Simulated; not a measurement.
# ZnInGaO4 (R3m): bands and screening cutoff converge together, part 2 of 2

Can the band sum of G0W0 be converged at a fixed screening cutoff? A test on ZnInGaO4 (R3m).

G0W0 on PBE, plane waves, PAW; PAW set soft_1. Known limits of the many-body steps: not at the basis limit; d shell near the gap, gap tends to lie low; no spin-orbit coupling.

So far. Step 7 (355 empty bands, screening to 150 eV): The G0W0 gap on the mesh is 2.417 eV.

### 8. 631 empty bands, screening to 220 eV

Contents of input.yaml:

```yaml
crystal:
  lattice:
    - [1.6803268679, 0.9701371695, 8.713405462]
    - [-1.6803268679, 0.9701371695, 8.713405462]
    - [0.0, -1.940274339, 8.713405462]
  atoms:
    - { symbol: Zn, position: [0.218382, 0.218382, 0.218382] }
    - { symbol: In, position: [0.002768, 0.002768, 0.002768] }
    - { symbol: Ga, position: [0.787034, 0.787034, 0.787034] }
    - { symbol: O, position: [0.295143, 0.295143, 0.295143] }
    - { symbol: O, position: [0.711358, 0.711358, 0.711358] }
    - { symbol: O, position: [0.121717, 0.121717, 0.121717] }
    - { symbol: O, position: [0.863599, 0.863599, 0.863599] }
kpoints:
  mp_grid: { grid: [4, 4, 4] }
hamiltonian:
  xc: pbe
  pseudopotentials: { kind: paw, paw: { folder: soft_1 } }
scf:
  occupations: { method: fixed }
gw:
  n_empty_bands: 631
  ecut_chi: 220
  qp_bands: [v2, c2]
  qp_kpoints: band_edges
  screening: { model: contour_deformation }
```

Run with:

```console
$ dft run input.yaml --threads 2 --pin off --max-ram 92160MiB --backend cuda --events-out ev --progress --plain --runs-dir out --devices 1 --max-vram 13GiB
```

Numbers of over 12 decimals in the logs are rounded to 6 here.

What it wrote:

```text
GPUs: using 1 of 1 available (devices: 1).
[...]
GPU FFT provider: cuFFT
GPU libraries: cuBLAS 13.8.2, cuFFT 12.4.0, cuSOLVER 12.3.4
Crystal: 7 atoms, lattice volume = 85.225 Å³
Basis set: ecut = 420 eV, 1667 PW (Γ)
Bands: 38, of which v1, the nominal top of the filled ones, is band 31 counted from 1 (30 counted from 0)
Symmetry: 6 space group operations
[...]
k-points: 13 of 64 (time reversal used)
[...]
11    33     14.2237   -11.8675    -4.8369   -17.4974  0.7599    15.0642    15.0167  root
    12    30      7.8255   -33.4640     5.3293   -26.9578  0.7244     6.6722     6.6486  root ?
    12    31      7.8255   -33.4640     5.3293   -26.9578  0.7244     6.6722     6.6486  root ?
    12    32     10.2727   -14.5391    -3.0283   -17.9471  0.7613    10.6587    10.6523  root
    12    33     10.6376   -13.4479    -3.2480   -17.1315  0.7611    11.0863    11.0733  root
[key lines of the parts left out:]
SCF converged after 12 iterations
Free energy (F): -14971.157291 eV
Fermi energy:    7.827451 eV
```

The job ended after 66 s (1 × NVIDIA H100 80GB HBM3 (shared by 6 runs) with 2 threads of AMD EPYC 7R13 (Zen 3), shared host; peak memory 2.4 GiB).

The G0W0 gap on the mesh is 2.555 eV.

### 9. 193 empty bands, screening to 300 eV

Changes to input.yaml since step 8:

```diff
@@ -21,4 +21,4 @@
 gw:
-  n_empty_bands: 631
-  ecut_chi: 220
+  n_empty_bands: 193
+  ecut_chi: 300
   qp_bands: [v2, c2]
```

What it wrote:

```text
GPUs: using 1 of 1 available (devices: 1).
[...]
GPU FFT provider: cuFFT
GPU libraries: cuBLAS 13.8.2, cuFFT 12.4.0, cuSOLVER 12.3.4
Crystal: 7 atoms, lattice volume = 85.225 Å³
Basis set: ecut = 420 eV, 1667 PW (Γ)
Bands: 38, of which v1, the nominal top of the filled ones, is band 31 counted from 1 (30 counted from 0)
Symmetry: 6 space group operations
[...]
k-points: 13 of 64 (time reversal used)
[...]
11    33     14.2237   -11.8675    -4.4715   -17.4974  0.7592    15.3722    15.3821  root ?
    12    30      7.8255   -33.4640     5.6969   -26.9578  0.7230     6.9635     7.0162  root ?
    12    31      7.8255   -33.4640     5.6969   -26.9578  0.7230     6.9635     7.0162  root ?
    12    32     10.2727   -14.5391    -2.7468   -17.9471  0.7611    10.9647    10.9338  root
    12    33     10.6376   -13.4479    -3.0107   -17.1315  0.7592    11.3561    11.3105  root
[key lines of the parts left out:]
SCF converged after 12 iterations
Free energy (F): -14971.157291 eV
Fermi energy:    7.827451 eV
```

Run time: 27 s. Hardware: 1 × NVIDIA H100 80GB HBM3 (shared by 6 runs) with 2 threads; peak memory 3.4 GiB.

The G0W0 gap on the mesh is 2.443 eV.

### 10. 1005 empty bands, screening to 300 eV

Changes to input.yaml since step 9:

```diff
@@ -21,3 +21,3 @@
 gw:
-  n_empty_bands: 193
+  n_empty_bands: 1005
   ecut_chi: 300
```

What it wrote:

```text
GPUs: using 1 of 1 available (devices: 1).
[...]
GPU FFT provider: cuFFT
GPU libraries: cuBLAS 13.8.2, cuFFT 12.4.0, cuSOLVER 12.3.4
Crystal: 7 atoms, lattice volume = 85.225 Å³
Basis set: ecut = 420 eV, 1667 PW (Γ)
Bands: 38, of which v1, the nominal top of the filled ones, is band 31 counted from 1 (30 counted from 0)
Symmetry: 6 space group operations
[...]
k-points: 13 of 64 (time reversal used)
[...]
11    31      7.5315   -30.0490     4.9561   -24.1459  0.7207     6.4714     6.5845  root ?
[...]
12    30      7.8255   -33.4640     5.1870   -26.9578  0.7234     6.5931     6.5062  root
    12    31      7.8255   -33.4640     5.1870   -26.9578  0.7234     6.5931     6.5062  root
    12    32     10.2727   -14.5391    -3.1063   -17.9471  0.7608    10.5784    10.5743  root
    12    33     10.6376   -13.4479    -3.3281   -17.1315  0.7592    11.0013    10.9931  root
[key lines of the parts left out:]
SCF converged after 12 iterations
Free energy (F): -14971.157291 eV
Fermi energy:    7.827451 eV
```

Elapsed: 1.9 min, on 1 × NVIDIA H100 80GB HBM3 (shared by 6 runs) with 2 threads; peak memory 4.1 GiB; 3 min of CPU time.

The G0W0 gap on the mesh is 2.529 eV.

### 11. The grid

Start PBE, 4×4×4 mesh. Times are wall times on 1 × NVIDIA H100 80GB HBM3 (shared by 6 runs) with 2 threads of AMD EPYC 7R13 (Zen 3), shared host, good to a factor of about two.

```csv
cutoff (eV),plane waves at q = 0,bands summed,gap (eV),Σc valence (eV),Σc conduction (eV),time
50,59,99,2.617,5.11,-2.99,15 s
50,59,386,2.469,5.13,-3.31,28 s
100,195,224,2.439,5.64,-3.14,21 s
100,195,1036,2.346,5.56,-3.32,87 s
150,347,99,2.523,5.91,-2.80,17 s
150,347,386,2.417,5.58,-3.23,39 s
220,615,662,2.555,5.33,-3.34,66 s
300,1027,224,2.443,5.71,-3.08,27 s
300,1027,1036,2.529,5.08,-3.41,1.9 min
```

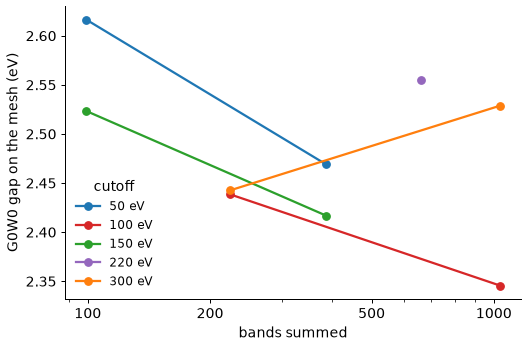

The gap against bands, one line for each screening cutoff.

### 12. What came out

| Property | Result |
| --- | --- |
| 99 bands, 50 eV | 2.617 eV |
| 386 bands, 50 eV | 2.469 eV |
| 224 bands, 100 eV | 2.439 eV |
| 1036 bands, 100 eV | 2.346 eV |
| 99 bands, 150 eV | 2.523 eV |
| 386 bands, 150 eV | 2.417 eV |
| 662 bands, 220 eV | 2.555 eV |
| 224 bands, 300 eV | 2.443 eV |
| 1036 bands, 300 eV | 2.529 eV |
| mesh and start | 4×4×4, PBE |

What this shows: At 50 eV, going from 99 to 386 bands moves the gap by −0.15 eV. At 100 eV, going from 224 to 1036 bands moves the gap by −0.09 eV. At 150 eV, going from 99 to 386 bands moves the gap by −0.11 eV. At 300 eV, going from 224 to 1036 bands moves the gap by +0.09 eV. At 99 bands, raising the cutoff from 50 to 150 eV moves it by −0.09 eV. At 386 bands, raising the cutoff from 50 to 150 eV moves it by −0.05 eV. At 224 bands, raising the cutoff from 100 to 300 eV moves it by +0.004 eV. At 1036 bands, raising the cutoff from 100 to 300 eV moves it by +0.18 eV. Gaps are over the mesh's points; an edge off the mesh would be missed. A low cutoff hides what high bands add, so a band series at one cutoff can look settled before the gap is. A d shell, filled or nearly so, lies near the gap. One-shot GW converges very slowly in bands there, not always from below, and on a semilocal start the gap tends to come out low; starts rich in exact exchange can overshoot instead. The many-body steps are scalar-relativistic: spin-orbit coupling is not in them. The program marks a band-edge row as in doubt, so the gap is less sure than its digits.

[Paths, hosts, dates, memory and timing lines, banners, echoed tables and standing remarks are left out of the program output.]

[Logs are printed without paths, hosts, clocks, repeated set-up lines and the standing remarks that a program may print on its own settings, such as how far it seeks lower states.]

[Runs of the session that timed out or met a known fault of the program may be left out.]

[Cells called generated may have been cut or substituted from an entry of the Crystallography Open Database or the Materials Project.]

[Hosts, paths, dates, database ids (printed as entryN), source tags and the programs' standing remarks are cut or masked in the printed files.]
